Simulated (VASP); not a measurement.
# RhPb: cell size against the level of theory, part 2 of 3

Aim: relax RhPb at several levels and hold each cell against experiment. The start is a cell from a database of measured crystal structures.

VASP 6.6.1, plane waves and PAW; the level of theory is named at each step.

Still holding for the runs below: This run has no spin polarisation. Its electron count is odd, so without a moment it is a metal by construction. The k-mesh is coarse for a metal.

So far. Step 2 (Relaxation with LDA): It ends with forces that vanish by symmetry and a pressure of 0.06 GPa. The volume lies -2.4 % from that of the database's start, which holds the thermal and zero-point expansion of its experiment. The conventional cell has a = 5.618 and c = 4.416 Å.

## Step 3: Relaxation with PBEsol

This step: PBEsol; plane waves and PAW (Rh_pv, Pb_d) (VASP 6.6.1).

PBEsol restores the gradient expansion of exchange and is tuned for the cells of solids.

INCAR

```
SYSTEM = RhPb
PREC = Accurate
ENCUT = 520
EDIFF = 1E-06
NELM = 100
ISMEAR = -1
SIGMA = 0.05
LREAL = .FALSE.
ALGO = Normal
GGA = PS
NBANDS = 53
LASPH = .TRUE.
LORBIT = 11
LWAVE = .FALSE.
LCHARG = .FALSE.
KPAR = 4
IBRION = 2
NSW = 60
ISIF = 3
EDIFFG = -0.01
```

POSCAR

```
RhPb
1.0
    5.6780000000      0.0000000000      0.0000000000
   -2.8390000000      4.9172922427      0.0000000000
    0.0000000000      0.0000000000      4.4280000000
Rh Pb
3 3
Direct
    0.5000000000      0.0000000000      0.0000000000
    0.5000000000      0.5000000000      0.0000000000
    0.0000000000      0.5000000000      0.0000000000
    0.3333333333      0.6666666667      0.5000000000
    0.6666666667      0.3333333333      0.5000000000
    0.0000000000      0.0000000000      0.0000000000
```

KPOINTS

```
Automatic mesh
0
Gamma
5 5 5
0 0 0
```

Potentials, in the order of the species: Rh_pv and Pb_d (PBE family, release 64).

Launch:

```
mpirun -np 4 vasp_std
```

Output:

```text
[banner, memory and clock lines left out]
running    4 mpi-ranks, on    1 nodes
 distrk:  each k-point on    1 cores,    4 groups
 distr:  one band on    1 cores,    1 groups

 POSCAR found type information on POSCAR RhPb
 POSCAR found :  2 types and       6 ions
 [... a notice as in an earlier step ...]

 LDA part: xc-table for (Slater+PW92), standard interpolation
 POSCAR, INCAR and KPOINTS ok, starting setup
 FFT: planning ... GRIDC
 FFT: planning ... GRID_SOFT
 FFT: planning ... GRID
 WAVECAR not read
 entering main loop
       N       E                     dE             d eps       ncg     rms          rms(c)
DAV:   1     0.125748758711E+04    0.12575E+04   -0.45943E+04  1630   0.208E+03
DAV:   2     0.996105500756E+02   -0.11579E+04   -0.11284E+04  1590   0.630E+02
DAV:   3    -0.308357086968E+02   -0.13045E+03   -0.12368E+03  1722   0.230E+02
DAV:   4    -0.379350866001E+02   -0.70994E+01   -0.69715E+01  2036   0.538E+01
DAV:   5    -0.381722643844E+02   -0.23718E+00   -0.23699E+00  2166   0.965E+00    0.124E+01
DAV:   6    -0.371283035526E+02    0.10440E+01   -0.13461E+00  1931   0.937E+00    0.590E+00
DAV:   7    -0.368466727419E+02    0.28163E+00   -0.82863E-01  2023   0.642E+00    0.120E+00
DAV:   8    -0.368411126519E+02    0.55601E-02   -0.12560E-01  1839   0.276E+00    0.485E-01
DAV:   9    -0.368375036549E+02    0.36090E-02   -0.19160E-02  1928   0.145E+00    0.109E-01
DAV:  10    -0.368375470628E+02   -0.43408E-04   -0.24323E-03  2088   0.582E-01    0.530E-02
DAV:  11    -0.368375756233E+02   -0.28560E-04   -0.27556E-04  2030   0.114E-01    0.125E-02
DAV:  12    -0.368375798477E+02   -0.42244E-05   -0.22098E-05  1832   0.584E-02    0.770E-03
DAV:  13    -0.368375795360E+02    0.31169E-06   -0.40870E-06  1412   0.130E-02
   1 F= -.36837580E+02 E0= -.36828440E+02  d E =-.368376E+02
 curvature:   0.00 expect dE= 0.000E+00 dE for cont linesearch  0.000E+00
 trial: gam= 0.00000 g(F)=  0.607E-48 g(S)=  0.781E-02 ort = 0.000E+00 (trialstep = 0.100E+01)
 search vector abs. value=  0.781E-02
 bond charge predicted
       N       E                     dE             d eps       ncg     rms          rms(c)
DAV:   1    -0.369302346046E+02   -0.92655E-01   -0.26935E+00  1705   0.116E+01    0.186E+00
DAV:   2    -0.368672014032E+02    0.63033E-01   -0.29414E-01  1772   0.455E+00    0.864E-01
DAV:   3    -0.368476153292E+02    0.19586E-01   -0.53122E-02  2022   0.182E+00    0.461E-01
DAV:   4    -0.368408133548E+02    0.68020E-02   -0.17052E-02  2074   0.960E-01    0.910E-02
DAV:   5    -0.368408481383E+02   -0.34783E-04   -0.20940E-03  1972   0.356E-01    0.421E-02
DAV:   6    -0.368408530035E+02   -0.48652E-05   -0.17182E-04  2039   0.932E-02    0.131E-02
DAV:   7    -0.368408551913E+02   -0.21878E-05   -0.13960E-05  1803   0.222E-02    0.508E-03
DAV:   8    -0.368408554578E+02   -0.26651E-06   -0.78494E-07   889   0.771E-03
   2 F= -.36840855E+02 E0= -.36832207E+02  d E =-.327592E-02
[...]
3 F= -.36840967E+02 E0= -.36832263E+02  d E =-.338769E-02
[...]
4 F= -.36840943E+02 E0= -.36832303E+02  d E =0.237933E-04
 trial-energy change:    0.000024  1 .order    0.000009   -0.001268    0.001286
 step:   0.4732(harm=  0.4818)  dis= 0.00000  next Energy=   -36.841275 (dE=-0.308E-03)
 bond charge predicted
       N       E                     dE             d eps       ncg     rms          rms(c)
DAV:   1    -0.368515918471E+02   -0.10648E-01   -0.21535E-01  1789   0.403E+00    0.699E-01
DAV:   2    -0.368443496091E+02    0.72422E-02   -0.58473E-02  1683   0.171E+00    0.333E-01
DAV:   3    -0.368415588102E+02    0.27908E-02   -0.82406E-03  1890   0.714E-01    0.105E-01
DAV:   4    -0.368412657086E+02    0.29310E-03   -0.13691E-03  1999   0.307E-01    0.269E-02
DAV:   5    -0.368412716065E+02   -0.58979E-05   -0.18802E-04  2035   0.127E-01    0.185E-02
DAV:   6    -0.368412689508E+02    0.26557E-05   -0.26487E-05  2009   0.399E-02    0.421E-03
DAV:   7    -0.368412694405E+02   -0.48971E-06   -0.22854E-06  1166   0.126E-02
   5 F= -.36841269E+02 E0= -.36832602E+02  d E =-.302218E-03
 curvature:  -0.28 expect dE=-0.439E-06 dE for cont linesearch -0.120E-06
 trial: gam=-0.02694 g(F)=  0.424E-48 g(S)=  0.154E-05 ort = 0.255E-04 (trialstep = 0.871E+00)
 search vector abs. value=  0.129E-05
 reached required accuracy - stopping structural energy minimisation
```

Wall time 82 s (4 MPI ranks of Intel Xeon 6975P-C (Granite Rapids), shared host); peak memory 1.2 GiB; 5.4 min of CPU time.

From OUTCAR (step 3):

```text
The static configuration has the point symmetry D_6h.

 Found     15 irreducible k-points:

   NELECT =      87.0000    total number of electrons

 E-fermi :   9.0457

 k-point     1 :       0.0000    0.0000    0.0000
  band No.  band energies     occupation
    ...
     39       8.2119      2.00000
     40       8.2860      2.00000
     41       8.2860      2.00000
     42       8.3317      2.00000
     43       8.3317      2.00000
     44       9.1445      0.24352
     45       9.8481      0.00000
     46      11.2408      0.00000
     47      11.2408      0.00000
     48      12.1607      0.00000
    ...

 k-point     2 :       0.2000   -0.0000    0.0000
  band No.  band energies     occupation
    ...
     39       8.0603      2.00000
     40       8.2581      2.00000
     41       8.3127      2.00000
     42       8.5179      1.99995
     43       9.0936      0.55492
     44       9.8490      0.00000
     45       9.9079      0.00000
     46      11.4434      0.00000
     47      11.4732      0.00000
     48      12.2659      0.00000
    ...

  Total        0.0091883      0.0091883      0.0047551     -0.0000000     -0.0000000      0.0000000
  in kB        0.1193238      0.1193238      0.0617524     -0.0000000     -0.0000000      0.0000000
  external PRESSURE =       0.1001333 kB  Pullay stress =       0.0000000 kB

  energy-cutoff  :      520.00
  volume of cell :      123.37
      direct lattice vectors                 reciprocal lattice vectors
     5.656815747 -0.000000000  0.000000000     0.176777898  0.102062767  0.000000000
    -2.828407874  4.898946142 -0.000000000     0.000000000  0.204125535  0.000000000
    -0.000000000 -0.000000000  4.451886873     0.000000000  0.000000000  0.224623857

 POSITION                                       TOTAL-FORCE (eV/Angst)
 -----------------------------------------------------------------------------------
      2.82841     -0.00000      0.00000         0.000000      0.000000      0.000000
      1.41420      2.44947     -0.00000         0.000000      0.000000      0.000000
     -1.41420      2.44947     -0.00000         0.000000     -0.000000      0.000000
     -0.00000      3.26596      2.22594         0.000000      0.000000      0.000000
      2.82841      1.63298      2.22594        -0.000000     -0.000000      0.000000
      0.00000     -0.00000      0.00000         0.000000     -0.000000      0.000000
 -----------------------------------------------------------------------------------
    total drift:                                0.000000     -0.000000     -0.000000

  FREE ENERGIE OF THE ION-ELECTRON SYSTEM (eV)
  ---------------------------------------------------
  free  energy   TOTEN  =       -36.8412694405 eV

  energy  without entropy=      -36.8239355145  energy(sigma->0) =      -36.83260248

 total charge
# of ion       s       p       d       tot
------------------------------------------
    1        0.314   6.221   7.325  13.860
    2        0.314   6.221   7.325  13.860
    3        0.314   6.221   7.325  13.860
    4        1.237   0.996   9.864  12.097
    5        1.237   0.996   9.864  12.097
    6        1.267   0.861   9.851  11.979
--------------------------------------------------
tot          4.682  21.517  51.553  77.752

[... 8 parts as in an earlier step ...]

[... 5 further parts left out ...]
```

CONTCAR:

```
RhPb
   1.00000000000000
     5.6568157473717946   -0.0000000000000000    0.0000000000000000
    -2.8284078736858973    4.8989461417636528   -0.0000000000000000
    -0.0000000000000000   -0.0000000000000000    4.4518868726078464
  Rh              Pb
     3     3
Direct
     0.5000000000000000    0.0000000000000000    0.0000000000000000
     0.5000000000000000    0.5000000000000000    0.0000000000000000
     0.0000000000000000    0.5000000000000000    0.0000000000000000
     0.3333333332999970    0.6666666667000030    0.5000000000000000
     0.6666666667000030    0.3333333332999970    0.5000000000000000
     0.0000000000000000    0.0000000000000000    0.0000000000000000
```

The PAW data sets were made with PBE, which is usual practice but a small mismatch for other functionals.

The steps of the relaxation:

```csv
step,energy less that of the first step (eV),largest force (eV/Å),pressure (GPa),volume (Å³)
1,0.0000,0.0000,-0.26,123.63
2,-0.0033,0.0000,0.38,123.02
3,-0.0034,0.0000,0.29,123.11
4,-0.0034,0.0000,-0.27,123.64
5,-0.0037,0.0000,0.01,123.37
```

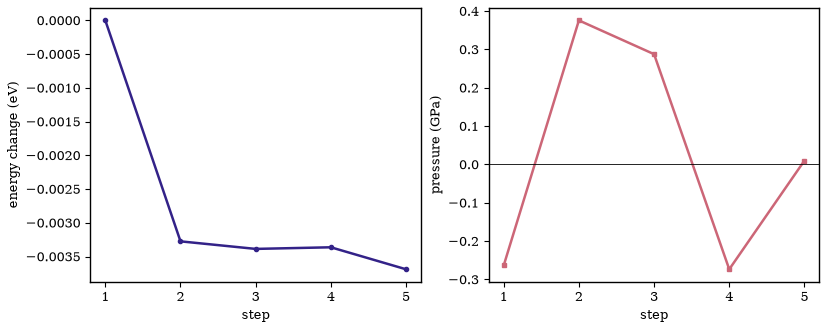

Energy and pressure along the relaxation.

```csv
"conventional cell, symmetrised",before,after,change
a (Å),5.678,5.657,-0.4 %
b (Å),5.678,5.657,-0.4 %
c (Å),4.428,4.452,+0.5 %
volume (Å³/atom),20.61,20.56,-0.2 %
```

Final coordinates:

```xyz
6
Lattice="5.6568 0.0000 0.0000 -2.8284 4.8989 0.0000 0.0000 0.0000 4.4519" Properties=species:S:1:pos:R:3 pbc="T T T"
Rh    2.8284    0.0000    0.0000
Rh    1.4142    2.4495    0.0000
Rh   -1.4142    2.4495    0.0000
Pb    0.0000    3.2660    2.2259
Pb    2.8284    1.6330    2.2259
Pb    0.0000    0.0000    0.0000
```

This step gave:

```yaml
free_energy_toten: -36.84 eV
energy_at_zero_smearing: -36.83 eV
fermi_energy: 9.046 eV
pressure: 0.01001 GPa
scf_cycles_over_all_ionic_steps: 41
```

It ends at 20.56 Å³/atom, -0.2 % from the start, with 0.01 GPa left. The conventional cell has a = 5.657 and c = 4.452 Å.

## Step 4: Relaxation with r2SCAN

This step: r2SCAN; plane waves and PAW (Rh_pv, Pb_d) (VASP 6.6.1).

r2SCAN adds the kinetic-energy density, costs more than a GGA and is run with LASPH.

INCAR, as its differences from that of step 3:

```diff
@@ -9,5 +9,5 @@
 ALGO = Normal
-GGA = PS
+METAGGA = R2SCAN
+LASPH = .TRUE.
 NBANDS = 53
-LASPH = .TRUE.
 LORBIT = 11
```

POSCAR is that of step 3.

KPOINTS is that of step 3.

Launch:

```
mpirun -np 4 vasp_std
```

Output:

```text
[banner, memory and clock lines left out]
running    4 mpi-ranks, on    1 nodes
[...]
[... a notice as in an earlier step ...]

 LDA part: xc-table for (None), standard interpolation
 POSCAR, INCAR and KPOINTS ok, starting setup
[...]
entering main loop
       N       E                     dE             d eps       ncg     rms          rms(c)
DAV:   1     0.107197446364E+04    0.10720E+04   -0.47015E+04  1630   0.213E+03
DAV:   2    -0.124505611330E+03   -0.11965E+04   -0.11655E+04  1606   0.645E+02
DAV:   3    -0.259048222666E+03   -0.13454E+03   -0.12788E+03  1714   0.238E+02
DAV:   4    -0.266403670634E+03   -0.73554E+01   -0.72226E+01  2020   0.555E+01
[...]
DAV:  13    -0.242069809686E+03   -0.12119E-05   -0.30478E-05  1766   0.356E-02    0.544E-03
DAV:  14    -0.242069807687E+03    0.19989E-05   -0.16221E-06  1121   0.114E-02    0.201E-03
DAV:  15    -0.242069806934E+03    0.75331E-06   -0.69022E-07   905   0.645E-03
   1 F= -.24206981E+03 E0= -.24206192E+03  d E =-.242070E+03
[... from here on, the cycles between the ionic steps are left out ...]
   2 F= -.24205174E+03 E0= -.24204333E+03  d E =0.180666E-01
   3 F= -.24209129E+03 E0= -.24208325E+03  d E =-.214844E-01
   4 F= -.24209129E+03 E0= -.24208326E+03  d E =-.214817E-01
   5 F= -.24209172E+03 E0= -.24208374E+03  d E =-.430663E-03
   6 F= -.24209173E+03 E0= -.24208375E+03  d E =-.437674E-03
   7 F= -.24209173E+03 E0= -.24208375E+03  d E =-.437706E-03
[...]
reached required accuracy - stopping structural energy minimisation
```

Wall time 5.7 min (4 MPI ranks); peak memory 1.3 GiB; 23 min of CPU time.

From OUTCAR (step 4):

```text
  Total        0.0358132      0.0358132      0.0373243      0.0000000     -0.0000000      0.0000000
  in kB        0.4549620      0.4549620      0.4741583      0.0000000     -0.0000000      0.0000000
  external PRESSURE =       0.4613608 kB  Pullay stress =       0.0000000 kB

 POSITION                                       TOTAL-FORCE (eV/Angst)
 -----------------------------------------------------------------------------------
      2.85239     -0.00000      0.00000        -0.000000      0.000000      0.000000
      1.42619      2.47024     -0.00000        -0.000000      0.000000      0.000000
     -1.42619      2.47024     -0.00000        -0.000000     -0.000000      0.000000
     -0.00000      3.29365      2.23739        -0.000000     -0.000000     -0.000000
      2.85239      1.64683      2.23739         0.000000      0.000000      0.000000
     -2.85239      4.94048     -0.00000        -0.000000     -0.000000      0.000000
 -----------------------------------------------------------------------------------
    total drift:                                0.000000      0.000000     -0.000000

  FREE ENERGIE OF THE ION-ELECTRON SYSTEM (eV)
  ---------------------------------------------------
  free  energy   TOTEN  =      -242.0917263111 eV

  energy  without entropy=     -242.0757804735  energy(sigma->0) =     -242.08375339

[... 2 parts as in an earlier step ...]

[... 2 further parts left out ...]
[key lines of the parts left out:]
E-fermi :   8.8288
```

The steps of the relaxation:

```csv
step,energy less that of the first step (eV),largest force (eV/Å),pressure (GPa),volume (Å³)
1,0.0000,0.0000,2.67,123.63
2,0.0181,0.0000,-3.34,129.88
3,-0.0215,0.0000,-0.05,126.22
4,-0.0215,0.0000,0.00,126.17
5,-0.0219,0.0000,0.03,126.13
6,-0.0219,0.0000,0.07,126.12
7,-0.0219,0.0000,0.05,126.12
```

```csv
"conventional cell, symmetrised",before,after,change
a (Å),5.678,5.705,+0.5 %
b (Å),5.678,5.705,+0.5 %
c (Å),4.428,4.475,+1.1 %
volume (Å³/atom),20.61,21.02,+2.0 %
```

The relaxed structure:

```xyz
6
Lattice="5.7048 0.0000 0.0000 -2.8524 4.9405 0.0000 0.0000 0.0000 4.4748" Properties=species:S:1:pos:R:3 pbc="T T T"
Rh    2.8524    0.0000    0.0000
Rh    1.4262    2.4702    0.0000
Rh   -1.4262    2.4702    0.0000
Pb    0.0000    3.2937    2.2374
Pb    2.8524    1.6468    2.2374
Pb    0.0000    0.0000    0.0000
```

It ends at 21.02 Å³/atom, +2.0 % from the start, with 0.05 GPa left. The conventional cell has a = 5.705 and c = 4.475 Å.

## Step 5: Relaxation with r2SCAN + rVV10

This step: r2SCAN with rVV10; plane waves and PAW (Rh_pv, Pb_d) (VASP 6.6.1).

LUSE_VDW switches on a nonlocal correlation term for dispersion.

INCAR, as its differences from that of step 4:

```diff
@@ -10,2 +10,6 @@
 METAGGA = R2SCAN
+LUSE_VDW = .TRUE.
+IVDW_NL = 2
+BPARAM = 11.95
+CPARAM = 0.0093
 LASPH = .TRUE.
```

POSCAR is that of step 4.

KPOINTS is that of step 4.

Launch:

```
mpirun -np 4 vasp_std
```

Output:

```text
[banner, memory and clock lines left out]
running    4 mpi-ranks, on    1 nodes
[...]
|                                                                             |
|               ----> ADVICE to this user running VASP <----                  |
|                                                                             |
|     You have switched on vdW-DFT.                                           |
|     This routine was written and supplied by Jiri Klimes. We recommend      |
|     that you carefully read and cite the following publications:            |
|       J. Klimes, D.R. Bowler, A. Michelides                                 |
|          J. Phys.: Cond Matt. 22 022201 (2010)                              |
|       J. Klimes, D.R. Bowler, A. Michelides                                 |
|          Phys. Rev. B. 83, 195131 (2011)                                    |
|     and references therein.                                                 |
|                                                                             |

[...]
Total rVV10 correction in eV:      2.0492008    93.6089937
Total rVV10 correction in eV:      2.0492008    93.6089937
Total rVV10 correction in eV:      2.0492008    93.6089937
Total rVV10 correction in eV:      2.0492008    93.6089937
DAV:  15    -0.240018900351E+03    0.83232E-06   -0.68983E-07   905   0.652E-03
Total rVV10 correction in eV:      2.0492058    93.6089937
Total rVV10 correction in eV:      2.0492058    93.6089937
Total rVV10 correction in eV:      2.0492058    93.6089937
Total rVV10 correction in eV:      2.0492058    93.6089937
Total rVV10 correction in eV:      2.0492017    93.6089937
Total rVV10 correction in eV:      2.0492017    93.6089937
Total rVV10 correction in eV:      2.0492017    93.6089937
Total rVV10 correction in eV:      2.0492017    93.6089937
   1 F= -.24001890E+03 E0= -.24001082E+03  d E =-.240019E+03
[...]
2 F= -.24001537E+03 E0= -.24000727E+03  d E =0.353200E-02
[...]
3 F= -.24002396E+03 E0= -.24001592E+03  d E =-.506289E-02
[...]
4 F= -.24002442E+03 E0= -.24001647E+03  d E =-.458139E-03
 trial-energy change:   -0.000458  1 .order   -0.000457   -0.000894   -0.000020
 step:   0.9065(harm=  0.9065)  dis= 0.00000  next Energy=  -240.024421 (dE=-0.457E-03)
 reached required accuracy - stopping structural energy minimisation
```

Run time: 8.1 min. Hardware: 4 MPI ranks; peak memory 2.1 GiB.

From OUTCAR (step 5):

```text
  Total       -0.0010397     -0.0010397      0.0096448      0.0000000     -0.0000000      0.0000000
  in kB       -0.0133539     -0.0133539      0.1238833      0.0000000     -0.0000000      0.0000000
  external PRESSURE =       0.0323918 kB  Pullay stress =       0.0000000 kB

 POSITION                                       TOTAL-FORCE (eV/Angst)
 -----------------------------------------------------------------------------------
      2.84200      0.00000      4.45812         0.000000      0.000000      0.000000
      1.42100      2.46125      4.45812         0.000000      0.000000      0.000000
      4.26300      2.46125      4.45812         0.000000     -0.000000      0.000000
     -0.00000      3.28166      2.22906         0.000000      0.000000      0.000000
      2.84200      1.64083      2.22906        -0.000000     -0.000000      0.000000
      5.68400     -0.00000      4.45812         0.000000      0.000000      0.000000
 -----------------------------------------------------------------------------------
    total drift:                                0.000000     -0.000000     -0.000000

  FREE ENERGIE OF THE ION-ELECTRON SYSTEM (eV)
  ---------------------------------------------------
  free  energy   TOTEN  =      -240.0244213799 eV

  energy  without entropy=     -240.0085176311  energy(sigma->0) =     -240.01646951

[... 2 parts as in an earlier step ...]

[... 2 further parts left out ...]
[key lines of the parts left out:]
E-fermi :   8.9490
```

The steps of the relaxation:

```csv
step,energy less that of the first step (eV),largest force (eV/Å),pressure (GPa),volume (Å³)
1,0.0000,0.0000,1.21,123.63
2,0.0035,0.0000,-1.68,126.43
3,-0.0051,0.0000,-0.09,124.83
4,-0.0055,0.0000,0.00,124.74
```

```csv
"conventional cell, symmetrised",before,after,change
a (Å),5.678,5.684,+0.1 %
b (Å),5.678,5.684,+0.1 %
c (Å),4.428,4.458,+0.7 %
volume (Å³/atom),20.61,20.79,+0.9 %
```

The relaxed structure:

```xyz
6
Lattice="5.6840 0.0000 0.0000 -2.8420 4.9225 0.0000 0.0000 0.0000 4.4581" Properties=species:S:1:pos:R:3 pbc="T T T"
Rh    2.8420    0.0000    0.0000
Rh    1.4210    2.4612    0.0000
Rh   -1.4210    2.4612    0.0000
Pb    0.0000    3.2817    2.2291
Pb    2.8420    1.6408    2.2291
Pb    0.0000    0.0000    0.0000
```

It ends at 20.79 Å³/atom, +0.9 % from the start, with 0.00 GPa left. The conventional cell has a = 5.684 and c = 4.458 Å. Against plain r2SCAN, the dispersion term moves a by -0.4 % and c by -0.4 %.

(Part 2 of 3 ends here.)

[Lines on the potential files, build, host, timing and source positions are cut from VASP's logs without a mark.]

[Logs are printed without paths, hosts, clocks, repeated set-up lines and the standing remarks that a program may print on its own settings, such as how far it seeks lower states.]

[Hosts, paths, dates, database ids (printed as entryN), source tags and the programs' standing remarks are cut or masked in the printed files.]

[A measured line is paired with the nearest computed mode of its activity, which favours agreement.]

[In band tables of VASP the shares of atoms and orbitals are scaled to a sum of 1 inside the atoms' spheres.]
